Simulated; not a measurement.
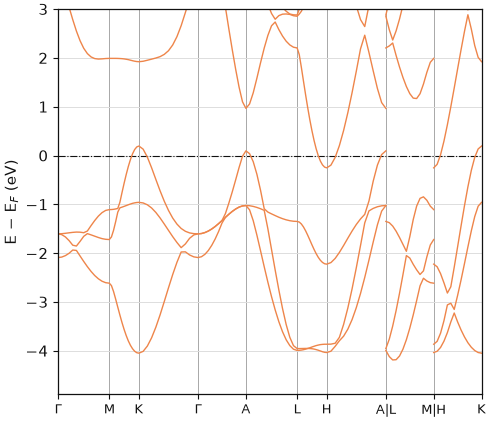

Band structure. Energies are counted from the Fermi level.

What lattice type does the k path imply?

Answer. A hexagonal (primitive) lattice: the path Γ–M–K–Γ–A–L–H–A|L–M|H–K runs through the special points of its Brillouin zone.

The input:

```
crystal:
  lattice:
    - [4.0879415967, 0.0, 0.0]
    - [-2.0439707984, 3.5402612719, 0.0]
    - [0.0, 0.0, 3.7894632214]
  atoms:
    - { symbol: Pb, position: [0.0, 0.0, 0.5] }
    - { symbol: S, position: [0.6666666667, 0.3333333333, 0.0] }
basis:
  ecutwfc: 420
kpoints:
  mp_grid: { grid: [18, 18, 14] }
  band_path:
    path:
      - [[0.0, 0.0, 0.0], [0.5, 0.0, 0.0], [0.33333333, 0.33333333, 0.0], [0.0, 0.0, 0.0], [0.0, 0.0, 0.5], [0.5, 0.0, 0.5], [0.33333333, 0.33333333, 0.5], [0.0, 0.0, 0.5]]
      - [[0.5, 0.0, 0.5], [0.5, 0.0, 0.0]]
      - [[0.33333333, 0.33333333, 0.5], [0.33333333, 0.33333333, 0.0]]
    npoints: 14
hamiltonian:
  xc: pbe
scf:
  occupations: { method: gaussian, width: 0.1 }
  n_extra_bands: 6
output:
  forces: true
  stress: true
  eigenvalues: true
  populations: true
  dos: { projected: true, de: 0.02, nscf_kmesh: { grid: [22, 22, 17] } }
  bader: true
  write_density: true
  write_potential: true
  elf: true
  volumetric_format: npy
```

Run as:
```bash
dft run input.yaml --threads 1 --pin off --max-ram 2048MiB --backend cpu --events-out ev --progress --plain --runs-dir out
```

Does this material conduct, going by its bands?

Answer. A metal: 2 bands cross the Fermi level along this path.

On which lines of the path do bands cross the Fermi level?

Answer. Bands cross the Fermi level on M–K, K–Γ, Γ–A, A–L, L–H, H–A and H–K, and not on Γ–M and L–M.

By band count a gap could open at this filling. What closes it?

Answer. The last band that the electron count would fill rises to 0.19 eV above the Fermi level at K, leaving holes there, and the next band dips to 0.25 eV below it at H, holding electrons: an overlap of 0.45 eV, small enough to call it a semimetal.

The structure is an invented one, so it need not be a known or stable phase. Spin-orbit coupling is left out, which matters for Pb.

Run time: the PBE single point behind this (2 atoms in its input) took 62 s of wall time on one thread of Arm Neoverse V2, with a peak memory of 0.54 GiB. The host was shared, so the time is rough. The program was a development build.
